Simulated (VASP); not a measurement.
# MnSi: structure and properties in VASP, part 2 of 11

What structure and properties does optB86b-vdW + U give MnSi, and how near are they to the measured ones? The start is a cell from a database of measured crystal structures.

VASP 6.6.1; optB86b-vdW, DFT+U (Mn d 4 eV), spin-polarised from a ferromagnetic start; plane waves and PAW (Mn_pv, Si).

So far: Set-up; Full relaxation (optB86b-vdW + U).

The database entry behind the starting cell differs from later determinations by our own check (0.1 to 0.3 % short, probably kX units), so it need not match the best structure at ambient conditions.

### 2. Full relaxation (optB86b-vdW + U) (continued)

Parts of OUTCAR (step 2):

```text
ion  position               nearest neighbor table
   1  0.138  0.138  0.138-   5 2.30   6 2.40   7 2.40   8 2.40   7 2.53   8 2.53   6 2.53   3 2.79
                             4 2.79   2 2.79   2 2.79   4 2.79   3 2.79
   2  0.362  0.862  0.638-   6 2.30   5 2.40   7 2.40   8 2.40   7 2.53   8 2.53   5 2.53   1 2.79
                             1 2.79   3 2.79   3 2.79   4 2.79   4 2.79
   3  0.638  0.362  0.862-   7 2.30   6 2.40   5 2.40   8 2.40   8 2.53   6 2.53   5 2.53   1 2.79
                             4 2.79   2 2.79   2 2.79   4 2.79   1 2.79
   4  0.862  0.638  0.362-   8 2.30   6 2.40   7 2.40   5 2.40   6 2.53   5 2.53   7 2.53   1 2.79
                             3 2.79   2 2.79   1 2.79   2 2.79   3 2.79
   5  0.846  0.846  0.846-   1 2.30   2 2.40   3 2.40   4 2.40   3 2.53   4 2.53   2 2.53   6 2.81
                             7 2.81   8 2.81   6 2.81   8 2.81   7 2.81
   6  0.654  0.154  0.346-   2 2.30   1 2.40   3 2.40   4 2.40   3 2.53   4 2.53   1 2.53   8 2.81
                             5 2.81   5 2.81   7 2.81   7 2.81   8 2.81
   7  0.346  0.654  0.154-   3 2.30   2 2.40   1 2.40   4 2.40   4 2.53   2 2.53   1 2.53   8 2.81
                             5 2.81   8 2.81   6 2.81   6 2.81   5 2.81
   8  0.154  0.346  0.654-   4 2.30   2 2.40   3 2.40   1 2.40   2 2.53   1 2.53   3 2.53   7 2.81
                             5 2.81   7 2.81   5 2.81   6 2.81   6 2.81

  LATTYP: Found a simple cubic cell.
 ALAT       =     4.5480000000

 Subroutine GETGRP returns: Found 12 space group operations
 (whereof  3 operations were pure point group operations)

The static configuration has the point symmetry C_3 .
 The point group associated with its full space group is T   .

 Found     11 irreducible k-points:

   k-points           NKPTS =     11   k-points in BZ     NKDIM =     11   number of bands    NBANDS=     56

   dimension x,y,z NGX =    30 NGY =   30 NGZ =   30
   dimension x,y,z NGXF=    60 NGYF=   60 NGZF=   60

   ENCUT  =  400.0 eV  29.40 Ry    5.42 a.u.   7.42  7.42  7.42*2*pi/ulx,y,z

   NELECT =      68.0000    total number of electrons

 k-points in reciprocal lattice and weights: Automatic mesh
   0.00000000  0.00000000  0.00000000       0.008
   0.20000000  0.00000000  0.00000000       0.048
   0.40000000  0.00000000  0.00000000       0.048
   0.20000000  0.20000000  0.00000000       0.096
   0.40000000  0.20000000  0.00000000       0.096
  -0.20000000  0.40000000  0.00000000       0.096
   0.40000000  0.40000000  0.00000000       0.096
   0.20000000  0.20000000  0.20000000       0.064
   0.40000000  0.20000000  0.20000000       0.192
   0.40000000  0.40000000  0.20000000       0.192
   0.40000000  0.40000000  0.40000000       0.064

atom =   1  type =  1  l = 2

 onsite density matrix

spin component  1

  0.8848 -0.0095 -0.0029 -0.0095 -0.0004
 -0.0095  0.8848  0.0018 -0.0095 -0.0024
 -0.0029  0.0018  0.8766  0.0012 -0.0000
 -0.0095 -0.0095  0.0012  0.8848  0.0027
 -0.0004 -0.0024 -0.0000  0.0027  0.8766

spin component  2

  0.1200  0.0067 -0.0045  0.0067  0.0117
  0.0067  0.1200 -0.0079  0.0067 -0.0097
 -0.0045 -0.0079  0.1431  0.0124 -0.0000
  0.0067  0.0067  0.0124  0.1200 -0.0019
  0.0117 -0.0097 -0.0000 -0.0019  0.1431

 occupancies and eigenvectors

  o =  0.1068  v =  0.0000  0.0000  0.0000  0.0000  0.0000  0.0402  0.6302  0.3706 -0.6704  0.1203      0.0000  0.0000  0.0000  0.0000  0.0000  0.0000  0.0000  0.0000  0.0000  0.0000
  o =  0.1068  v =  0.0000  0.0000  0.0000  0.0000  0.0000  0.7509 -0.4103  0.1203 -0.3406 -0.3706      0.0000  0.0000  0.0000  0.0000  0.0000  0.0000  0.0000  0.0000  0.0000  0.0000
  o =  0.1334  v =  0.0000  0.0000  0.0000  0.0000  0.0000 -0.5774 -0.5774 -0.0000 -0.5774  0.0000      0.0000  0.0000  0.0000  0.0000  0.0000  0.0000  0.0000  0.0000  0.0000  0.0000
  o =  0.1496  v =  0.0000  0.0000  0.0000  0.0000  0.0000  0.0694  0.2342 -0.9110 -0.3035 -0.1353      0.0000  0.0000  0.0000  0.0000  0.0000  0.0000  0.0000  0.0000  0.0000  0.0000
  o =  0.1496  v =  0.0000  0.0000  0.0000  0.0000  0.0000 -0.3104  0.2153  0.1353  0.0951 -0.9110      0.0000  0.0000  0.0000  0.0000  0.0000  0.0000  0.0000  0.0000  0.0000  0.0000
  o =  0.8658  v =  0.5774  0.5774 -0.0000  0.5774 -0.0000  0.0000  0.0000  0.0000  0.0000  0.0000      0.0000  0.0000  0.0000  0.0000  0.0000  0.0000  0.0000  0.0000  0.0000  0.0000
  o =  0.8759  v =  0.0233  0.1234  0.0244 -0.1467  0.9809  0.0000  0.0000  0.0000  0.0000  0.0000      0.0000  0.0000  0.0000  0.0000  0.0000  0.0000  0.0000  0.0000  0.0000  0.0000
  o =  0.8759  v = -0.1559  0.0981 -0.9809  0.0578  0.0244  0.0000  0.0000  0.0000  0.0000  0.0000      0.0000  0.0000  0.0000  0.0000  0.0000  0.0000  0.0000  0.0000  0.0000  0.0000
  o =  0.8950  v = -0.6433  0.7352  0.1681 -0.0919 -0.0951  0.0000  0.0000  0.0000  0.0000  0.0000      0.0000  0.0000  0.0000  0.0000  0.0000  0.0000  0.0000  0.0000  0.0000  0.0000
  o =  0.8950  v =  0.4775  0.3184 -0.0951 -0.7958 -0.1681  0.0000  0.0000  0.0000  0.0000  0.0000      0.0000  0.0000  0.0000  0.0000  0.0000  0.0000  0.0000  0.0000  0.0000  0.0000

atom =   2  type =  1  l = 2

 onsite density matrix

spin component  1

  0.8848  0.0095 -0.0029  0.0095 -0.0004
  0.0095  0.8848 -0.0018 -0.0095  0.0024
 -0.0029 -0.0018  0.8766 -0.0012  0.0000
  0.0095 -0.0095 -0.0012  0.8848 -0.0027
 -0.0004  0.0024  0.0000 -0.0027  0.8766

spin component  2

  0.1200 -0.0067 -0.0045 -0.0067  0.0117
 -0.0067  0.1200  0.0079  0.0067  0.0097
 -0.0045  0.0079  0.1431 -0.0124 -0.0000
 -0.0067  0.0067 -0.0124  0.1200  0.0019
  0.0117  0.0097 -0.0000  0.0019  0.1431

 occupancies and eigenvectors

  o =  0.1068  v =  0.0000  0.0000  0.0000  0.0000  0.0000  0.1564  0.7152 -0.3265 -0.5588 -0.2125      0.0000  0.0000  0.0000  0.0000  0.0000  0.0000  0.0000  0.0000  0.0000  0.0000
  o =  0.1068  v =  0.0000  0.0000  0.0000  0.0000  0.0000  0.7355  0.2324  0.2125  0.5032 -0.3265      0.0000  0.0000  0.0000  0.0000  0.0000  0.0000  0.0000  0.0000  0.0000  0.0000
  o =  0.1334  v =  0.0000  0.0000  0.0000  0.0000  0.0000  0.5774 -0.5774  0.0000 -0.5774 -0.0000      0.0000  0.0000  0.0000  0.0000  0.0000  0.0000  0.0000  0.0000  0.0000  0.0000
  o =  0.1496  v =  0.0000  0.0000  0.0000  0.0000  0.0000  0.0279 -0.2605 -0.8852  0.2884 -0.2542      0.0000  0.0000  0.0000  0.0000  0.0000  0.0000  0.0000  0.0000  0.0000  0.0000
  o =  0.1496  v =  0.0000  0.0000  0.0000  0.0000  0.0000 -0.3169 -0.1826  0.2542 -0.1343 -0.8852      0.0000  0.0000  0.0000  0.0000  0.0000  0.0000  0.0000  0.0000  0.0000  0.0000
[...]
spin component  2

  0.1200  0.0067  0.0045 -0.0067 -0.0117
  0.0067  0.1200  0.0079 -0.0067  0.0097
  0.0045  0.0079  0.1431  0.0124 -0.0000
 -0.0067 -0.0067  0.0124  0.1200 -0.0019
 -0.0117  0.0097 -0.0000 -0.0019  0.1431

 occupancies and eigenvectors

  o =  0.1068  v =  0.0000  0.0000  0.0000  0.0000  0.0000  0.5322 -0.7262  0.1578 -0.1940  0.3562      0.0000  0.0000  0.0000  0.0000  0.0000  0.0000  0.0000  0.0000  0.0000  0.0000
  o =  0.1068  v =  0.0000  0.0000  0.0000  0.0000  0.0000  0.5313  0.1953 -0.3562  0.7265  0.1578      0.0000  0.0000  0.0000  0.0000  0.0000  0.0000  0.0000  0.0000  0.0000  0.0000
  o =  0.1334  v =  0.0000  0.0000  0.0000  0.0000  0.0000  0.5774  0.5774  0.0000 -0.5774  0.0000      0.0000  0.0000  0.0000  0.0000  0.0000  0.0000  0.0000  0.0000  0.0000  0.0000
  o =  0.1496  v =  0.0000  0.0000  0.0000  0.0000  0.0000 -0.2452  0.2981  0.2925  0.0529  0.8733      0.0000  0.0000  0.0000  0.0000  0.0000  0.0000  0.0000  0.0000  0.0000  0.0000
  o =  0.1496  v =  0.0000  0.0000  0.0000  0.0000  0.0000  0.2026  0.1111  0.8733  0.3137 -0.2925      0.0000  0.0000  0.0000  0.0000  0.0000  0.0000  0.0000  0.0000  0.0000  0.0000
  o =  0.8658  v =  0.5774  0.5774  0.0000 -0.5774  0.0000  0.0000  0.0000  0.0000  0.0000  0.0000      0.0000  0.0000  0.0000  0.0000  0.0000  0.0000  0.0000  0.0000  0.0000  0.0000
  o =  0.8759  v =  0.1550 -0.1026 -0.9793  0.0524  0.0600  0.0000  0.0000  0.0000  0.0000  0.0000      0.0000  0.0000  0.0000  0.0000  0.0000  0.0000  0.0000  0.0000  0.0000  0.0000
  o =  0.8759  v = -0.0289 -0.1198  0.0600 -0.1487  0.9793  0.0000  0.0000  0.0000  0.0000  0.0000      0.0000  0.0000  0.0000  0.0000  0.0000  0.0000  0.0000  0.0000  0.0000  0.0000
  o =  0.8950  v = -0.7013  0.0153 -0.1563 -0.6860 -0.1134  0.0000  0.0000  0.0000  0.0000  0.0000      0.0000  0.0000  0.0000  0.0000  0.0000  0.0000  0.0000  0.0000  0.0000  0.0000
  o =  0.8950  v = -0.3872  0.8010 -0.1134  0.4138  0.1563  0.0000  0.0000  0.0000  0.0000  0.0000      0.0000  0.0000  0.0000  0.0000  0.0000  0.0000  0.0000  0.0000  0.0000  0.0000

 average (electrostatic) potential at core
       1 -65.9062       2 -65.9062       3 -65.9062       4 -65.9062       5 -80.8151
       6 -80.8151       7 -80.8151       8 -80.8151

 E-fermi :   8.9089

 spin component 1
 k-point     1 :       0.0000    0.0000    0.0000
  band No.  band energies     occupation
    ...
     35       5.7903      1.00000
     36       5.7903      1.00000
     37       6.3428      1.00000
     38       6.3428      1.00000
     39       6.3428      1.00000
     40       9.1739      0.00000
     41       9.1739      0.00000
     42       9.1739      0.00000
     43      10.0156      0.00000
     44      10.0156      0.00000
    ...

 k-point     2 :       0.2000    0.0000    0.0000
  band No.  band energies     occupation
    ...
     37       6.2753      1.00000
     38       6.3356      1.00000
     39       7.6717      1.00000
     40       8.1648      1.00000
     41       8.5076      1.00000
     42       8.9654      0.05515
     43       9.1768      0.00000
     44      10.4481      0.00000
     45      10.9311      0.00000
     46      10.9910      0.00000
    ...

 k-point     3 :       0.4000    0.0000    0.0000
  band No.  band energies     occupation
    ...
     38       6.2975      1.00000
     39       7.6637      1.00000
     40       7.9474      1.00000
     41       7.9711      1.00000
     42       8.0588      1.00000
     43      10.1313      0.00000
     44      10.9904      0.00000
     45      11.4189      0.00000
     46      11.4265      0.00000
     47      11.8831      0.00000
    ...

 k-point     4 :       0.2000    0.2000    0.0000
  band No.  band energies     occupation
    ...
     37       6.2931      1.00000
     38       6.7003      1.00000
     39       7.5514      1.00000
     40       8.1075      1.00000
     41       8.4064      1.00000
     42       9.0974      0.00000
     43       9.3343      0.00000
     44       9.7630      0.00000
     45      10.9607      0.00000
     46      11.2951      0.00000
    ...

 k-point     5 :       0.4000    0.2000    0.0000
  band No.  band energies     occupation
    ...
     37       5.9968      1.00000
     38       6.2176      1.00000
     39       7.6376      1.00000
     40       7.7939      1.00000
     41       8.7193      1.00000
     42       9.2324      0.00000
     43       9.3522      0.00000
     44      10.2268      0.00000
     45      10.6881      0.00000
     46      10.9631      0.00000
    ...

 k-point     6 :      -0.2000    0.4000    0.0000
  band No.  band energies     occupation
    ...
     37       6.1159      1.00000
     38       6.3196      1.00000
     39       7.5892      1.00000
     40       7.9542      1.00000
     41       8.5244      1.00000
     42       9.1510      0.00000
     43       9.8230      0.00000
     44       9.9737      0.00000
     45      10.5205      0.00000
     46      10.8510      0.00000
    ...

Total vdW correction in eV:     10.6370488

  Total       -0.0297990     -0.0297990     -0.0297990     -0.0000000      0.0000000      0.0000000
  in kB       -0.4067769     -0.4067769     -0.4067769     -0.0000000      0.0000000      0.0000000
  external PRESSURE =      -0.4067769 kB  Pullay stress =       0.0000000 kB

  energy-cutoff  :      400.00
  volume of cell :      117.37
      direct lattice vectors                 reciprocal lattice vectors
     4.896117913  0.000000000 -0.000000000     0.204243447 -0.000000000  0.000000000
     0.000000000  4.896117913  0.000000000    -0.000000000  0.204243447 -0.000000000
    -0.000000000  0.000000000  4.896117913     0.000000000 -0.000000000  0.204243447

 POSITION                                       TOTAL-FORCE (eV/Angst)
 -----------------------------------------------------------------------------------
      0.70679      0.70679      0.70679         0.001199      0.001199      0.001199
      1.74127      4.18932      3.15485        -0.001199     -0.001199      0.001199
      3.15485      1.74127      4.18932         0.001199     -0.001199     -0.001199
      4.18932      3.15485      1.74127        -0.001199      0.001199     -0.001199
      4.13312      4.13312      4.13312         0.001839      0.001839      0.001839
      3.21106      0.76300      1.68506        -0.001839     -0.001839      0.001839
      1.68506      3.21106      0.76300         0.001839     -0.001839     -0.001839
      0.76300      1.68506      3.21106        -0.001839      0.001839     -0.001839
 -----------------------------------------------------------------------------------
    total drift:                                0.000002     -0.000001      0.000000

  FREE ENERGIE OF THE ION-ELECTRON SYSTEM (eV)
  ---------------------------------------------------
  free  energy   TOTEN  =       -29.7664407535 eV

  energy  without entropy=      -29.7593255032  energy(sigma->0) =      -29.76288313

Total vdW correction in eV:     10.6371388

 reached required accuracy - stopping structural energy minimisation

 total charge
# of ion       s       p       d       tot
------------------------------------------
    1        0.290   6.273   5.029  11.593
    2        0.290   6.273   5.029  11.593
    3        0.290   6.273   5.029  11.593
    4        0.290   6.273   5.029  11.593
    5        0.798   0.814   0.000   1.612
    6        0.798   0.814   0.000   1.612
    7        0.798   0.814   0.000   1.612
    8        0.798   0.814   0.000   1.612
--------------------------------------------------
tot          4.353  28.352  20.117  52.821

 magnetization (x)
# of ion       s       p       d       tot
------------------------------------------
    1        0.004   0.000   3.754   3.759
    2        0.004   0.000   3.754   3.759
    3        0.004   0.000   3.754   3.759
    4        0.004   0.000   3.754   3.759
    5       -0.022  -0.162   0.000  -0.184
    6       -0.022  -0.162   0.000  -0.184
    7       -0.022  -0.162   0.000  -0.184
    8       -0.022  -0.162   0.000  -0.184
--------------------------------------------------
tot         -0.072  -0.646  15.017  14.299

[... 6 further parts left out ...]
```

CONTCAR:

```
MnSi
   1.00000000000000
     4.8961179130943142    0.0000000000000000   -0.0000000000000000
     0.0000000000000000    4.8961179130943142    0.0000000000000000
    -0.0000000000000000    0.0000000000000000    4.8961179130943142
  Mn              Si
     4     4
Direct
     0.1443578445720479    0.1443578445720479    0.1443578445720479
     0.3556421554279521    0.8556421554279522    0.6443578445720478
     0.6443578445720478    0.3556421554279521    0.8556421554279522
     0.8556421554279522    0.6443578445720478    0.3556421554279521
     0.8441625330919015    0.8441625330919015    0.8441625330919015
     0.6558374669080985    0.1558374669080985    0.3441625330919014
     0.3441625330919014    0.6558374669080985    0.1558374669080985
     0.1558374669080985    0.3441625330919014    0.6558374669080985
```

The magnetic state follows from one typed start and may not be the lowest. The k-mesh is coarse for a metal. A U on the itinerant d states of such a compound is hard to justify; it moves the bands at the Fermi level and favours large moments. The PAW data sets were made with PBE, which is usual practice but a small mismatch for other functionals. After so large a change of volume the plane waves of the start cell no longer fit, so the final stress carries a basis-set error. The run keeps the 12 symmetry operations of its start, so it cannot find a distortion of lower symmetry.

Relaxation path:

```tsv
step	energy less that of the first step (eV)	largest force (eV/Å)	pressure (GPa)	volume (Å³)
1	0.0000	0.5531	17.11	94.07
2	-0.9522	0.2100	4.38	112.22
3	-1.0227	0.1069	-0.54	121.00
4	-1.0240	0.1159	-0.21	120.13
5	-1.0241	0.1166	-0.13	119.57
6	-1.0246	0.1106	-0.36	119.02
7	-1.0183	0.1462	1.40	115.59
8	-1.0259	0.1039	-0.53	118.48
9	-1.0270	0.1184	0.23	117.03
10	-1.0275	0.1082	-0.20	117.65
11	-1.0302	0.0734	-0.14	117.53
12	-1.0319	0.0313	-0.05	117.37
13	-1.0308	0.0505	0.17	117.07
14	-1.0322	0.0111	0.04	117.28
15	-1.0322	0.0102	0.04	117.28
16	-1.0322	0.0032	-0.04	117.37
```

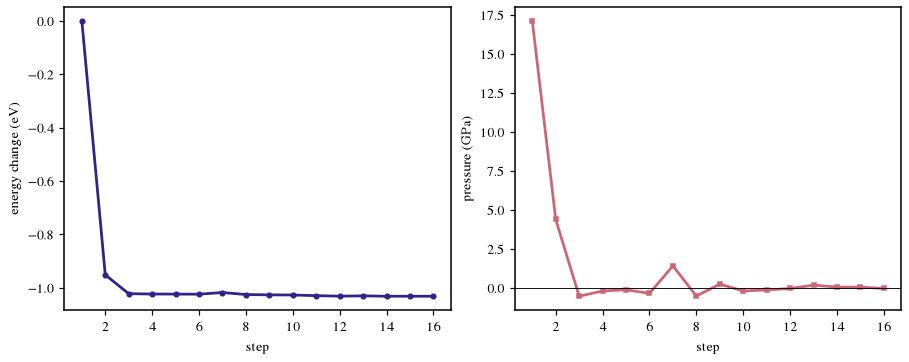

Energy and pressure along the relaxation.

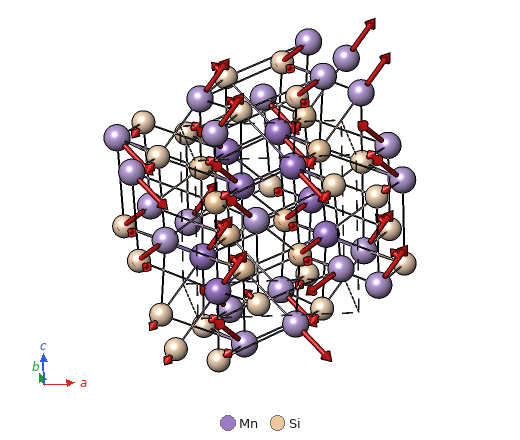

Displacements in the relaxation, exaggerated, measured against the changing cell; the longest in the cell stands for 0.05 Å. 1×2×1 cells are drawn. Some periodic images of atoms are drawn too.

```tsv
conventional cell, symmetrised	before	after	change
a (Å)	4.548	4.896	+7.7 %
b (Å)	4.548	4.896	+7.7 %
c (Å)	4.548	4.896	+7.7 %
volume (Å³/atom)	11.76	14.67	+24.8 %
```

The atoms that moved most (Å, as changes of fractional coordinates times the final cell):

```tsv
atom	dx	dy	dz	length
Mn1	0.031	0.031	0.031	0.054
Mn2	-0.031	-0.031	0.031	0.054
Mn3	0.031	-0.031	-0.031	0.054
Mn4	-0.031	0.031	-0.031	0.054
Si5	-0.009	-0.009	-0.009	0.016
Si7	-0.009	0.009	0.009	0.016
Si8	0.009	-0.009	0.009	0.016
Si6	0.009	0.009	-0.009	0.016
```

Final coordinates:

```xyz
8
Lattice="4.8961 0.0000 0.0000 0.0000 4.8961 0.0000 0.0000 0.0000 4.8961" Properties=species:S:1:pos:R:3 pbc="T T T"
Mn    0.7068    0.7068    0.7068
Mn    1.7413    4.1893    3.1549
Mn    3.1549    1.7413    4.1893
Mn    4.1893    3.1549    1.7413
Si    4.1331    4.1331    4.1331
Si    3.2111    0.7630    1.6851
Si    1.6851    3.2111    0.7630
Si    0.7630    1.6851    3.2111
```

Numbers from this step:

* electrons: 68
* bands: 56
* irreducible k-points: 11
* symmetry operations: 12
* free energy (TOTEN): -29.77 eV
* energy at zero smearing: -29.76 eV
* Fermi energy: 8.909 eV
* pressure: -0.04068 GPa
* moment of the cell, from the last line of the log: 13.57 μB
* metallic: yes
* SCF cycles over all ionic steps: 154

Spin moment in the PAW sphere by atom:

```tsv
atom	spin moment in the PAW sphere (μB)
Mn1	3.76
Mn2	3.76
Mn3	3.76
Mn4	3.76
Si5	-0.18
Si6	-0.18
Si7	-0.18
Si8	-0.18
```

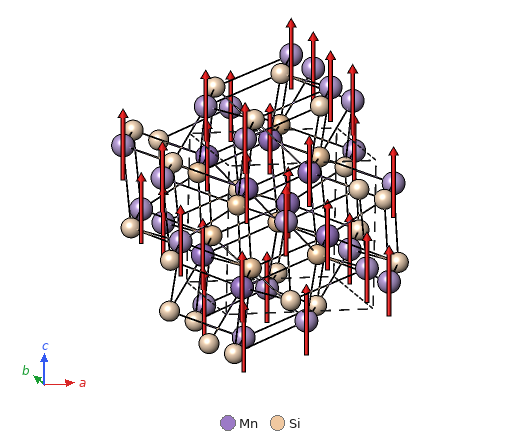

Spin moment in the PAW sphere as arrows, the longest 3.76 μB. Up and down stand for the sign. Arrows give size and sign along the axis of quantisation, drawn up and down the page. 1×2×1 cells are drawn. Some periodic images of atoms are drawn too.

It ends with a largest force of 0.003 eV/Å and a pressure of -0.04 GPa. The volume lies +24.8 % from that of the database's start. That is far more than a functional's usual error.

Wall times in the study that this comes from, which may hold more runs than are used here (VASP, optB86b-vdW+U, spin-polarised, MnSi, 8 atoms, cutoff 400 eV), all on 4 MPI ranks of Intel Xeon 6975P-C (Granite Rapids), shared host:

| run | k-mesh | runs | wall time |
| --- | --- | --- | --- |
| cell relaxation | 5×5×5 | 2 | 82 s to 7.9 min each |
| SCF | 5×5×5 | 8 | 24 to 82 s each |
| SCF and bands | 5×5×5 | 1 | 91 s |
| SCF and DOS | 7×7×7 | 1 | 78 s |
| finite displacements | 6×6×6 | 1 | 7.2 min |
| SCF and optical response | 7×7×7 | 1 | 80 s |

(Part 2 of 11 ends here.)

[Lines on the potential files, build, host, timing and source positions are cut from VASP's logs without a mark.]

[Logs are printed without paths, hosts, clocks, repeated set-up lines and the standing remarks that a program may print on its own settings, such as how far it seeks lower states.]

[Hosts, paths, dates, database ids (printed as entryN), source tags and the programs' standing remarks are cut or masked in the printed files.]

[A measured line is paired with the nearest computed mode of its activity, which favours agreement.]

[In band tables of VASP the shares of atoms and orbitals are scaled to a sum of 1 inside the atoms' spheres.]
